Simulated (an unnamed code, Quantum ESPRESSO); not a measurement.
# AlN (P6_3mc): modes at Γ and the response to a field, part 2 of 2

Aim: the zone-centre modes of AlN (P6_3mc).

Quantum ESPRESSO 7.5; DFT PBE, scalar-relativistic, plane waves, GBRV ultrasoft pseudopotentials.

So far, highest optical zone-centre mode (no LO-TO term) (cm⁻¹): 706 in steps 6, 7 and 8.

The database entry behind the starting cell differs from later determinations by our own check (inner coordinate u about 0.002 short), so it need not match the best structure at ambient conditions.

### Step 12. The same in the unnamed code

The same cell goes through another code, with its own cutoff. It uses its own PAW datasets, so the potentials differ. Its k mesh is centred on Γ.

This step: DFT PBE, scalar-relativistic, plane waves, PAW (unnamed code).

Input file input.yaml:

```yaml
crystal:
  lattice:
    - [3.1321754261, 0.0, 0.0]
    - [-1.5660877138, 2.7125434877, 0.0]
    - [0.0, 0.0, 5.0245496105]
  atoms:
    - { symbol: Al, position: [0.3333333333, 0.6666666667, -0.0006735727] }
    - { symbol: Al, position: [0.6666666667, 0.3333333333, 0.4993264273] }
    - { symbol: "N", position: [0.3333333333, 0.6666666667, 0.3806735727] }
    - { symbol: "N", position: [0.6666666667, 0.3333333333, 0.8806735727] }
kpoints:
  mp_grid: { grid: [9, 9, 4] }
hamiltonian:
  xc: pbe
scf:
  occupations: { method: fixed }
output:
  eigenvalues: true
phonons:
  method: dfpt
  dielectric: true
  rigid_motions: translations
```

The run is started by

```console
dft run input.yaml --threads 4 --pin off --max-ram 8192MiB --backend cpu --events-out ev --progress --plain --runs-dir out
```

The job ended after 6.2 s (4 threads of AMD EPYC 9R45, shared host; peak memory 0.59 GiB).

This step gave:

```yaml
gap_on_the_k_mesh: 4.016 eV
sum_rule_residual_before_enforcement: 0.001540 eV/Å²
miss_of_the_charge_sum_rule: 0.001503 e
estimated_error_of_the_dielectric_tensor: 0.01598
estimated_error_of_the_born_charges: 0.01245 e
highest_optical_zone_centre_mode_no_lo_to_term: 702.8 cm⁻¹
lowest_optical_zone_centre_mode: 236.4 cm⁻¹
mean_high_frequency_dielectric_constant: 4.555
largest_born_charge_in_size_third_of_the_trace: 2.582 e
mean_static_dielectric_constant: 8.833
highest_mode_moved_by_the_lo_to_term: 879.4 cm⁻¹
```

Transverse modes. Infrared lines, with heights relative to the strongest:

```
position (cm⁻¹)  label  IR intensity ((D/Å)²/amu), degenerate modes summed, relative
            236     E2                                                           0.0
            534     B1                                                           0.0
            592     A1                                                            56
            632     E2                                                           0.0
            645     E1                                                           100
            703     B1                                                           0.0
```

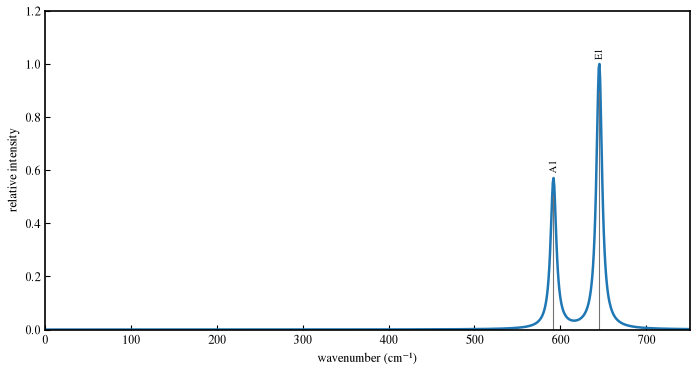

The infrared spectrum, broadened with Lorentzians of width 8 cm⁻¹; bars mark the lines.

The log warns that the force constants on this k mesh are to be taken as unconverged.

### Step 13. The two compared: QE GBRV and the unnamed code, PAW

Numbers from this step:

- root-mean-square difference: 2.92 cm⁻¹
- largest difference: 3.76 cm⁻¹

Frequencies side by side, by row:

```
q (reciprocal lattice)  mode  QE GBRV (cm⁻¹)  unnamed, PAW (cm⁻¹)
                 0 0 0     1               0                   0
                 0 0 0     2               0                   0
                 0 0 0     3               0                   0
                 0 0 0     4           235.8               236.4
                 0 0 0     5           235.8               236.4
                 0 0 0     6           536.3               534.4
                 0 0 0     7           595.5                 592
                 0 0 0     8             636               632.2
                 0 0 0     9             636               632.2
                 0 0 0    10           648.6               645.3
                 0 0 0    11           648.6               645.3
                 0 0 0    12           705.9               702.8
```

The two runs side by side. Further quantities:

```
                                                                               quantity  QE GBRV  unnamed, PAW
                                                                                mean ε∞    4.563        4.555
largest Born charge in size (e; the first before, the second after the charge sum rule)    2.588        2.582
```

At the zone centre the largest difference (acoustic modes at Γ apart) is 0.5 % of the highest mode.

### Step 14. Outcome

```json
{
 "space group after relaxation": "P6_3mc",
 "volume per atom": "10.7 Å³",
 "gap on the k-mesh": "4.01 eV",
 "highest optical zone-centre mode (no LO-TO term)": "705.9 cm⁻¹",
 "lowest optical zone-centre mode": "235.8 cm⁻¹",
 "highest mode moved by the LO-TO term": "882.3 cm⁻¹",
 "mean high-frequency dielectric constant": "4.56",
 "largest Born charge in size (third of the trace)": "2.59 e",
 "mean static dielectric constant": "8.81",
 "imaginary optical modes at the zone centre (no q mesh in this session)": "none",
 "largest difference from the unnamed code, PAW": "3.76 cm⁻¹"
}
```

At the PBE level the optical modes of AlN (P6_3mc) at the zone centre (no LO-TO term) run from 236 to 706 cm⁻¹. Along the directions run, the highest mode that the macroscopic field moves lies at 882 cm⁻¹. Lattice motion raises the mean dielectric constant from 4.563 to 8.811. The Born charge of Al is 2.586 e against a formal charge of +3, somewhat under it. Of the 9 optical modes, 4 are Raman active alone, 2 are silent and 3 are both infrared and Raman active. QE GBRV and the unnamed code, PAW differ by 2.9 cm⁻¹ in the root mean square and by 3.8 cm⁻¹ at most, 0.5 % of the highest mode compared (acoustic modes at Γ left out); the two use different potentials, and the cell was not relaxed for the second set. These are harmonic frequencies at zero temperature: anharmonic shifts and linewidths and thermal expansion are left out. The unnamed code's log warns that force constants on this k mesh are to be taken as unconverged, an error that the frequencies of both programs share.

Calculation against experiment:

```
                                     quantity  measured  PBE GBRV ultrasoft, Quantum ESPRESSO
                       lattice constant a (Å)     3.111                        3.132 (+0.7 %)
Raman mode, E2(low), bond-bending E2^1 (cm⁻¹)       249                          236 (-5.3 %)
                    Raman mode, A1(TO) (cm⁻¹)       610                          596 (-2.4 %)
            Raman mode, E2(high), E2^2 (cm⁻¹)       657                          636 (-3.2 %)
                    Raman mode, E1(TO) (cm⁻¹)       669                          649 (-3.0 %)
```

Measured values from arxiv:1112.6088 (2011) and arxiv:cond-mat/0301045 (2003).

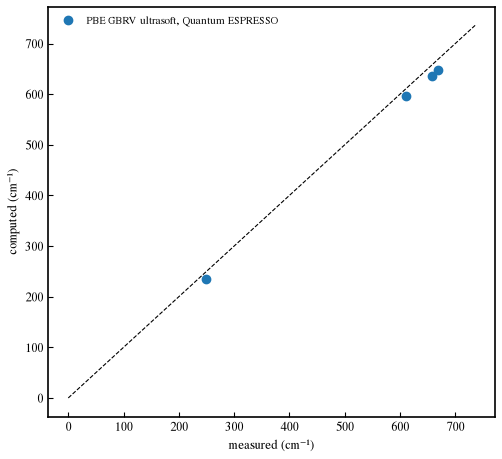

Computed against measured frequencies; the dashed line marks agreement.

**Verdict.** Measured modes were matched to the nearest mode of that symmetry; at PBE GBRV ultrasoft, Quantum ESPRESSO, 4 of them have a partner, and the computed frequencies miss them by 3.5 % on average (mean signed -3.5 %), which is fair agreement. The lattice constant a is off by +0.7 %: good agreement. The grades are ours: good and fair within 0.7 and 1.5 % for the lattice constant a and 3 and 7 % for the Raman mode. For lattice constants and Raman mode the calculation has a static lattice, without zero-point motion or thermal expansion (measured at up to 300 K). As a rule both would widen the computed cell, so the excess over experiment is if anything larger than shown. Limits of convergence are named above.

[Host names and launcher messages were left out of these logs when they were recorded.]

[Logs are printed without paths, hosts, clocks, repeated set-up lines and the standing remarks that a program may print on its own settings, such as how far it seeks lower states.]

[Hosts, paths, dates, database ids (printed as entryN), source tags and the programs' standing remarks are cut or masked in the printed files.]
